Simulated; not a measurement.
# InP: band edges against volume

How do the gap and the masses of InP follow its volume? The cell was relaxed beforehand at this level; its volume lies 2.3 % over that of the starting entry.

Calculated with an electronic-structure code; DFT r2SCAN, spin-orbit coupling, plane waves, PAW; PAW set soft_1.

The database entry behind the starting cell differs from later determinations by our own check (0.1 to 0.3 % short, probably kX units), so it need not match the best structure at ambient conditions.

## 1. The starting structure

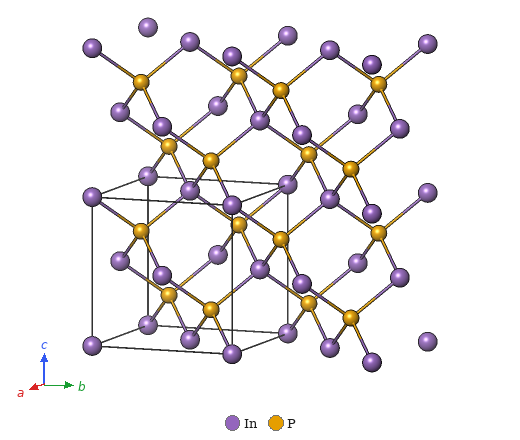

The starting structure, seen slightly off an axis (indium purple, phosphorus orange). 1×2×2 cells are drawn. This picture shows the conventional cell, with its axes. Bonds to atoms that aren't drawn are left out. Some periodic images of atoms are drawn too.

## 2. Tighter thresholds

The runs that follow take small differences, which need a base closer to rest than an ordinary relaxation gives.

File input.yaml:

```yaml
crystal:
  lattice:
    - [0.0, 2.9529188125, 2.9529188125]
    - [2.9529188125, 0.0, 2.9529188125]
    - [2.9529188125, 2.9529188125, 0.0]
  atoms:
    - { symbol: In, position: [0.0, 0.0, 0.0] }
    - { symbol: P, position: [0.75, 0.75, 0.75] }
kpoints:
  mp_grid: { grid: [6, 6, 6] }
hamiltonian:
  xc: r2scan
  pseudopotentials: { kind: paw_fr, paw: { folder: soft_1 } }
scf:
  occupations: { method: fixed }
output:
  forces: true
  stress: true
  eigenvalues: true
magnetization:
  noncollinear: true
  spin_orbit: true
relax:
  adjacent_minimum: "off"
  f_tol: 0.001
  max_steps: 60
  cell: { stress_tol: 0.01 }
```

Run with:

```
dft run input.yaml --threads 4 --pin off --max-ram 9216MiB --backend cpu --events-out ev --progress --plain --runs-dir out
```

Numbers of over 12 decimals in the logs are rounded to 6 here.

What it wrote:

```text
Engine: dft, x86_64-unknown-linux-gnu
Pseudopotentials: kind: paw_fr
Pseudopotential: In, paw, valence charge 13, recommended cutoff 500 eV (meta_gga), soft_1/In.paw
Pseudopotential: P, paw, valence charge 5, recommended cutoff 500 eV (meta_gga), soft_1/P.paw
Functional definition: r2SCAN
  parameter k0 = 0.174
  parameter k1 = 0.065
  parameter a1 = 4.9479
[...]
F+E_penalty+E_count = -6361.92528883 eV   max|allowed force component| = 8.211e-17 eV/Å   (the final SCF, on the basis selected at the relaxed cell)
  cell:  # Å, volume = 51.4865 Å³
    - [0, 2.952712, 2.952712]
    - [2.952712, 0, 2.952712]
    - [2.952712, 2.952712, 0]
  atoms:
    - { symbol: In, position: [0, 0, 0] }
    - { symbol: P, position: [0.750000, 0.750000, 0.750000] }
[key lines of the parts left out:]
SCF converged after 5 iterations
Magnetization: |M| = 0.0000 μB,  M = (+0.0000, +0.0000, +0.0000) μB
Free energy (F): -6361.925289 eV
Fermi energy:    6.599195 eV
P = ⅓ Tr σ = 0.0028 GPa (0.028 kbar)
```

The job ended after 13 s (4 threads of Intel Xeon at 2.70GHz, shared host; peak memory 0.62 GiB; 44 s of CPU time).

Little changed from the start: no atom moved by 0.005 Å and no cell edge by 0.1 %.

Numbers from this step:

- free energy: -6361.9253 eV
- pressure: 0.002808 GPa
- energy per atom: -3180.9626 eV
- volume per atom: 25.74 Å³/atom
- VBM k: 0, 0, 0
- CBM k: 0, 0, 0
- gap on the ground-state mesh: 1.001 eV
- direct gap on the ground-state mesh: 1.001 eV

## 3. Cell, V/V0 = 1

A self-consistent run at this geometry gives its density, potential and energy.

The unstrained member of the series.

input.yaml, the sections that differ from step 2:

```yaml
crystal:
  lattice:
    - [0.0, 2.9527121374, 2.9527121374]
    - [2.9527121374, 0.0, 2.9527121374]
    - [2.9527121374, 2.9527121374, 0.0]
  atoms:
    - { symbol: In, position: [0.0, 0.0, 0.0] }
    - { symbol: P, position: [0.75, 0.75, 0.75] }
scf:
  occupations: { method: gaussian, width: 0.02 }
# kpoints, hamiltonian, output, magnetization: as in step 2
# relax: removed
```

What it wrote:

```text
[...]
Crystal: 2 atoms, lattice volume = 51.486 Å³
Basis set: ecut = 500 eV, 1291 PW (Γ), exchange–correlation on 128×128×128 points (64 copies of the dense FFT grid, shifted against one another)
Bands: 26, of which v1, the nominal top of the filled ones, is band 18 counted from 1 (17 counted from 0)
[...]
k-point 0: bands = [... 14 lower, 6.5992, 6.5992, 6.5992, 6.5992, 7.5999, 7.5999, 10.6872, 10.6872, ... 4 higher]
  k-point 1: bands = [... 14 lower, 6.2255, 6.2255, 6.2982, 6.3109, 8.6639, 8.6639, 11.1936, 11.1936, ... 4 higher]
  k-point 2: bands = [... 14 lower, 5.7391, 5.7391, 5.8332, 5.8443, 8.5249, 8.5249, 11.6633, 11.6633, ... 4 higher]
  k-point 15: bands = [... 14 lower, 3.6741, 3.7485, 3.8039, 3.8483, 10.1021, 10.1601, 10.4784, 10.4895, ... 4 higher]
[key lines of the parts left out:]
SCF converged after 7 iterations
Magnetization: |M| = 0.0000 μB,  M = (+0.0000, +0.0000, +0.0000) μB
Free energy (F): -6361.925289 eV
Fermi energy:    7.099687 eV
P = ⅓ Tr σ = 0.0028 GPa (0.028 kbar)
```

Wall time 3.7 s (4 threads); peak memory 0.62 GiB; 12 s of CPU time.

The pressure is 0.00 GPa.

The run ends at a pressure of 0.00 GPa.

## 4. Band edges, V/V0 = 1

Central differences along 13 directions give the curvature at each extremum. Two step lengths are used, which the caption names.

input.yaml, the sections that differ from step 3:

```yaml
scf:
  occupations: { method: gaussian, width: 0.01 }
  n_extra_bands: 16
output:
  eigenvalues: true
  eigenstates:
    kpoints:
      - [0.0, 0.0, 0.0]
      - [0.0, 0.00375951, 0.00375951]
      - [0.00375951, 0.0, 0.00375951]
      - [0.00375951, 0.00375951, 0.0]
      - [0.002658375, 0.002658375, 0.00531675]
      - [-0.002658375, 0.002658375, 0.0]
      - [0.002658375, 0.00531675, 0.002658375]
      - [-0.002658375, 0.0, 0.002658375]
      [... 151 more points cut here ...]
checkpoint:
  read: start.run
  write: ck
  compress: false
  write_wavefunctions: false
  write_every: 100000
# crystal, kpoints, hamiltonian, magnetization: as in step 3
```

What it wrote:

```text
[...]
Crystal: 2 atoms, lattice volume = 51.486 Å³
Basis set: ecut = 500 eV, 1291 PW (Γ), exchange–correlation on 128×128×128 points (64 copies of the dense FFT grid, shifted against one another)
Bands: 34, of which v1, the nominal top of the filled ones, is band 18 counted from 1 (17 counted from 0)
Symmetry: 24 space group operations + 24 with time reversal
[...]
k-point 0: bands = [... 14 lower, 6.5992, 6.5992, 6.5992, 6.5992, 7.6000, 7.6000, 10.6872, 10.6872, ... 12 higher]
  k-point 1: bands = [... 14 lower, 6.2255, 6.2255, 6.2982, 6.3109, 8.6639, 8.6639, 11.1936, 11.1936, ... 12 higher]
  k-point 2: bands = [... 14 lower, 5.7391, 5.7391, 5.8332, 5.8443, 8.5249, 8.5249, 11.6633, 11.6633, ... 12 higher]
  k-point 15: bands = [... 14 lower, 3.6741, 3.7485, 3.8040, 3.8483, 10.1021, 10.1601, 10.4784, 10.4896, ... 12 higher]
[key lines of the parts left out:]
SCF converged after 2 iterations
Magnetization: |M| = 0.0000 μB,  M = (+0.0000, +0.0000, +0.0000) μB
Free energy (F): -6361.925289 eV
Fermi energy:    7.099601 eV
```

Elapsed: 20 s, on 4 threads; peak memory 0.74 GiB.

Principal masses from central differences at 0.008 and 0.03 1/Å; none where several bands meet, where no mass tensor could be fitted or where the gap at the point is too small for a parabola. Band extrema:

| band | point | k1 | k2 | k3 | valleys in the zone | degeneracy | E - E_VBM (eV) | direct gap there (eV) | m1 (m_e) | m2 (m_e) | m3 (m_e) | DOS mass of one valley (m_e) | conductivity mass (m_e) | non-parabolicity (1/eV) |
| --- | --- | --- | --- | --- | --- | --- | --- | --- | --- | --- | --- | --- | --- | --- |
| conduction | Γ | 0 | 0 | 0 | 1 | 2 | 1.001 | 1.001 | 0.0734 | 0.0734 | 0.0734 | 0.0734 | 0.0734 | 1.1 |
| conduction | L | 0 | 0 | -0.5 | 4 | 2 | 1.766 | 2.721 | 0.145 | 0.145 | 2.07 | 0.352 | 0.21 | - |
| valence | Γ | 0 | 0 | 0 | 1 | 4 | 0 | 1.001 | - | - | - | - | - | - |

The gap is 1.001 eV.

## 5. Cell, V/V0 = 0.98

The volume is imposed; shape and ions relax where symmetry leaves them free.

The cell differs from the one that the last finished run ended in (a 4.176 → 4.148 Å, b 4.176 → 4.148 Å, c 4.176 → 4.148 Å).

input.yaml, the sections that differ from step 4:

```yaml
crystal:
  lattice:
    - [0.0, 2.9328946803, 2.9328946803]
    - [2.9328946803, 0.0, 2.9328946803]
    - [2.9328946803, 2.9328946803, 0.0]
  atoms:
    - { symbol: In, position: [0.0, 0.0, 0.0] }
    - { symbol: P, position: [0.75, 0.75, 0.75] }
scf:
  occupations: { method: gaussian, width: 0.02 }
output:
  forces: true
  stress: true
  eigenvalues: true
# kpoints, hamiltonian, magnetization: as in step 4
# checkpoint: removed
```

What it wrote:

```text
[...]
Crystal: 2 atoms, lattice volume = 50.457 Å³
Basis set: ecut = 500 eV, 1243 PW (Γ), exchange–correlation on 128×128×128 points (64 copies of the dense FFT grid, shifted against one another)
Bands: 26, of which v1, the nominal top of the filled ones, is band 18 counted from 1 (17 counted from 0)
[...]
k-point 0: bands = [... 14 lower, 6.8542, 6.8542, 6.8542, 6.8542, 7.9727, 7.9727, 10.9405, 10.9405, ... 4 higher]
  k-point 1: bands = [... 14 lower, 6.4698, 6.4698, 6.5429, 6.5562, 8.9998, 8.9998, 11.4675, 11.4675, ... 4 higher]
  k-point 2: bands = [... 14 lower, 5.9688, 5.9688, 6.0640, 6.0757, 8.8372, 8.8372, 11.9286, 11.9286, ... 4 higher]
  k-point 15: bands = [... 14 lower, 3.8424, 3.9213, 3.9764, 4.0179, 10.3522, 10.4103, 10.7764, 10.7865, ... 4 higher]
[key lines of the parts left out:]
SCF converged after 7 iterations
Magnetization: |M| = 0.0000 μB,  M = (+0.0000, +0.0000, +0.0000) μB
Free energy (F): -6361.920697 eV
Fermi energy:    7.413572 eV
P = ⅓ Tr σ = 1.4549 GPa (14.549 kbar)
```

It took 4.5 s on 4 threads; peak memory 0.61 GiB; 14 s of CPU time.

The pressure is 1.45 GPa.

The run ends at a pressure of 1.45 GPa.

## 6. Band edges, V/V0 = 0.98

input.yaml, the sections that differ from step 5:

```yaml
scf:
  occupations: { method: gaussian, width: 0.01 }
  n_extra_bands: 16
output:
  eigenvalues: true
  eigenstates:
    kpoints:
      - [0.0, 0.0, 0.0]
      - [0.0, 0.003734277, 0.003734277]
      - [0.003734277, 0.0, 0.003734277]
      - [0.003734277, 0.003734277, 0.0]
      - [0.002640533, 0.002640533, 0.005281066]
      - [-0.002640533, 0.002640533, 0.0]
      - [0.002640533, 0.005281066, 0.002640533]
      - [-0.002640533, 0.0, 0.002640533]
      [... 98 more points cut here ...]
checkpoint:
  read: start.run
  write: ck
  compress: false
  write_wavefunctions: false
  write_every: 100000
# crystal, kpoints, hamiltonian, magnetization: as in step 5
```

What it wrote:

```text
[...]
Crystal: 2 atoms, lattice volume = 50.457 Å³
Basis set: ecut = 500 eV, 1243 PW (Γ), exchange–correlation on 128×128×128 points (64 copies of the dense FFT grid, shifted against one another)
Bands: 34, of which v1, the nominal top of the filled ones, is band 18 counted from 1 (17 counted from 0)
Symmetry: 24 space group operations + 24 with time reversal
[...]
k-point 0: bands = [... 14 lower, 6.8542, 6.8542, 6.8542, 6.8542, 7.9727, 7.9727, 10.9405, 10.9405, ... 12 higher]
  k-point 1: bands = [... 14 lower, 6.4698, 6.4698, 6.5429, 6.5563, 8.9999, 8.9999, 11.4675, 11.4675, ... 12 higher]
  k-point 2: bands = [... 14 lower, 5.9689, 5.9689, 6.0640, 6.0757, 8.8372, 8.8372, 11.9286, 11.9286, ... 12 higher]
  k-point 15: bands = [... 14 lower, 3.8424, 3.9213, 3.9764, 4.0179, 10.3522, 10.4104, 10.7764, 10.7865, ... 12 higher]
[key lines of the parts left out:]
SCF converged after 2 iterations
Magnetization: |M| = 0.0000 μB,  M = (+0.0000, +0.0000, +0.0000) μB
Free energy (F): -6361.920697 eV
Fermi energy:    7.413492 eV
```

Run time: 16 s. Hardware: 4 threads; peak memory 0.64 GiB.

Principal masses from central differences at 0.008 and 0.03 1/Å; none where several bands meet, where no mass tensor could be fitted or where the gap at the point is too small for a parabola. Band extrema:

| band | point | k1 | k2 | k3 | valleys in the zone | degeneracy | E - E_VBM (eV) | direct gap there (eV) | m1 (m_e) | m2 (m_e) | m3 (m_e) | DOS mass of one valley (m_e) | conductivity mass (m_e) | non-parabolicity (1/eV) |
| --- | --- | --- | --- | --- | --- | --- | --- | --- | --- | --- | --- | --- | --- | --- |
| conduction | Γ | 0 | 0 | 0 | 1 | 2 | 1.119 | 1.119 | 0.0805 | 0.0805 | 0.0805 | 0.0805 | 0.0805 | 0.99 |
| valence | Γ | 0 | 0 | 0 | 1 | 4 | 0 | 1.119 | - | - | - | - | - | - |

The gap is 1.119 eV, +118 meV against the first member of the series.

## 7. Cell, V/V0 = 1.02

The cell differs from the one that the last finished run ended in (a 4.148 → 4.203 Å, b 4.148 → 4.203 Å, c 4.148 → 4.203 Å).

input.yaml, the sections that differ from step 6:

```yaml
crystal:
  lattice:
    - [0.0, 2.9722670923, 2.9722670923]
    - [2.9722670923, 0.0, 2.9722670923]
    - [2.9722670923, 2.9722670923, 0.0]
  atoms:
    - { symbol: In, position: [0.0, 0.0, 0.0] }
    - { symbol: P, position: [0.75, 0.75, 0.75] }
scf:
  occupations: { method: gaussian, width: 0.02 }
output:
  forces: true
  stress: true
  eigenvalues: true
# kpoints, hamiltonian, magnetization: as in step 6
# checkpoint: removed
```

What it wrote:

```text
[...]
Crystal: 2 atoms, lattice volume = 52.516 Å³
Basis set: ecut = 500 eV, 1363 PW (Γ), exchange–correlation on 128×128×128 points (64 copies of the dense FFT grid, shifted against one another)
Bands: 26, of which v1, the nominal top of the filled ones, is band 18 counted from 1 (17 counted from 0)
[...]
k-point 0: bands = [... 14 lower, 6.3549, 6.3549, 6.3549, 6.3549, 7.2401, 7.2401, 10.4428, 10.4428, ... 4 higher]
  k-point 1: bands = [... 14 lower, 5.9915, 5.9915, 6.0637, 6.0759, 8.3399, 8.3399, 10.9291, 10.9291, ... 4 higher]
  k-point 2: bands = [... 14 lower, 5.5190, 5.5190, 5.6120, 5.6226, 8.2240, 8.2240, 11.4073, 11.4073, ... 4 higher]
  k-point 15: bands = [... 14 lower, 3.5124, 3.5827, 3.6386, 3.6853, 9.8614, 9.9192, 10.1894, 10.2015, ... 4 higher]
[key lines of the parts left out:]
SCF converged after 7 iterations
Magnetization: |M| = 0.0000 μB,  M = (+0.0000, +0.0000, +0.0000) μB
Free energy (F): -6361.921049 eV
Fermi energy:    6.797675 eV
P = ⅓ Tr σ = -1.2968 GPa (-12.968 kbar)
```

Run time: 3.8 s. Hardware: 4 threads; peak memory 0.62 GiB; 12 s of CPU time.

The pressure is -1.30 GPa.

The run ends at a pressure of -1.30 GPa.

## 8. Band edges, V/V0 = 1.02

input.yaml, the sections that differ from step 7:

```yaml
scf:
  occupations: { method: gaussian, width: 0.01 }
  n_extra_bands: 16
output:
  eigenvalues: true
  eigenstates:
    kpoints:
      - [0.0, 0.0, 0.0]
      - [0.0, 0.003784408, 0.003784408]
      - [0.003784408, 0.0, 0.003784408]
      - [0.003784408, 0.003784408, 0.0]
      - [0.002675981, 0.002675981, 0.005351961]
      - [-0.002675981, 0.002675981, 0.0]
      - [0.002675981, 0.005351961, 0.002675981]
      - [-0.002675981, 0.0, 0.002675981]
      [... 98 more points cut here ...]
checkpoint:
  read: start.run
  write: ck
  compress: false
  write_wavefunctions: false
  write_every: 100000
# crystal, kpoints, hamiltonian, magnetization: as in step 7
```

What it wrote:

```text
[...]
Crystal: 2 atoms, lattice volume = 52.516 Å³
Basis set: ecut = 500 eV, 1363 PW (Γ), exchange–correlation on 128×128×128 points (64 copies of the dense FFT grid, shifted against one another)
Bands: 34, of which v1, the nominal top of the filled ones, is band 18 counted from 1 (17 counted from 0)
Symmetry: 24 space group operations + 24 with time reversal
[...]
k-point 0: bands = [... 14 lower, 6.3550, 6.3550, 6.3550, 6.3550, 7.2401, 7.2401, 10.4429, 10.4429, ... 12 higher]
  k-point 1: bands = [... 14 lower, 5.9915, 5.9915, 6.0638, 6.0759, 8.3399, 8.3399, 10.9291, 10.9291, ... 12 higher]
  k-point 2: bands = [... 14 lower, 5.5190, 5.5190, 5.6120, 5.6226, 8.2240, 8.2240, 11.4073, 11.4073, ... 12 higher]
  k-point 15: bands = [... 14 lower, 3.5124, 3.5827, 3.6386, 3.6853, 9.8614, 9.9193, 10.1894, 10.2016, ... 12 higher]
[key lines of the parts left out:]
SCF converged after 2 iterations
Magnetization: |M| = 0.0000 μB,  M = (+0.0000, +0.0000, +0.0000) μB
Free energy (F): -6361.921049 eV
Fermi energy:    6.797583 eV
```

Wall time 15 s (4 threads); peak memory 0.66 GiB.

Principal masses from central differences at 0.008 and 0.03 1/Å; none where several bands meet, where no mass tensor could be fitted or where the gap at the point is too small for a parabola. Band extrema:

| band | point | k1 | k2 | k3 | valleys in the zone | degeneracy | E - E_VBM (eV) | direct gap there (eV) | m1 (m_e) | m2 (m_e) | m3 (m_e) | DOS mass of one valley (m_e) | conductivity mass (m_e) | non-parabolicity (1/eV) |
| --- | --- | --- | --- | --- | --- | --- | --- | --- | --- | --- | --- | --- | --- | --- |
| conduction | Γ | 0 | 0 | 0 | 1 | 2 | 0.8852 | 0.8852 | 0.0661 | 0.0661 | 0.0661 | 0.0661 | 0.0661 | 1.2 |
| valence | Γ | 0 | 0 | 0 | 1 | 4 | 0 | 0.8852 | - | - | - | - | - | - |

The gap is 0.885 eV, -116 meV against the first member of the series.

## 9. Cell, V/V0 = 0.96

The cell differs from the one that the last finished run ended in (a 4.203 → 4.119 Å, b 4.203 → 4.119 Å, c 4.203 → 4.119 Å).

input.yaml, the sections that differ from step 8:

```yaml
crystal:
  lattice:
    - [0.0, 2.9128057301, 2.9128057301]
    - [2.9128057301, 0.0, 2.9128057301]
    - [2.9128057301, 2.9128057301, 0.0]
  atoms:
    - { symbol: In, position: [0.0, 0.0, 0.0] }
    - { symbol: P, position: [0.75, 0.75, 0.75] }
scf:
  occupations: { method: gaussian, width: 0.02 }
output:
  forces: true
  stress: true
  eigenvalues: true
# kpoints, hamiltonian, magnetization: as in step 8
# checkpoint: removed
```

What it wrote:

```text
[...]
Crystal: 2 atoms, lattice volume = 49.427 Å³
Basis set: ecut = 500 eV, 1243 PW (Γ), exchange–correlation on 128×128×128 points (64 copies of the dense FFT grid, shifted against one another)
Bands: 26, of which v1, the nominal top of the filled ones, is band 18 counted from 1 (17 counted from 0)
[...]
k-point 0: bands = [... 14 lower, 7.1208, 7.1208, 7.1208, 7.1208, 8.3590, 8.3590, 11.2032, 11.2032, ... 4 higher]
  k-point 1: bands = [... 14 lower, 6.7250, 6.7250, 6.7985, 6.8126, 9.3481, 9.3481, 11.7513, 11.7513, ... 4 higher]
  k-point 2: bands = [... 14 lower, 6.2087, 6.2087, 6.3051, 6.3173, 9.1613, 9.1613, 12.2039, 12.2039, ... 4 higher]
  k-point 15: bands = [... 14 lower, 4.0177, 4.1016, 4.1563, 4.1946, 10.6123, 10.6707, 11.0839, 11.0930, ... 4 higher]
[key lines of the parts left out:]
SCF converged after 7 iterations
Magnetization: |M| = 0.0000 μB,  M = (+0.0000, +0.0000, +0.0000) μB
Free energy (F): -6361.906223 eV
Fermi energy:    7.739993 eV
P = ⅓ Tr σ = 3.0769 GPa (30.769 kbar)
```

Elapsed: 4.2 s, on 4 threads; peak memory 0.61 GiB; 13 s of CPU time.

The pressure is 3.08 GPa.

The run ends at a pressure of 3.08 GPa.

(Part 1 of 3 ends here.)

[Launcher and loader lines and one remark on files are left out of these logs.]

[Logs are printed without paths, hosts, clocks, repeated set-up lines and the standing remarks that a program may print on its own settings, such as how far it seeks lower states.]

[Hosts, paths, dates, database ids (printed as entryN), source tags and the programs' standing remarks are cut or masked in the printed files.]
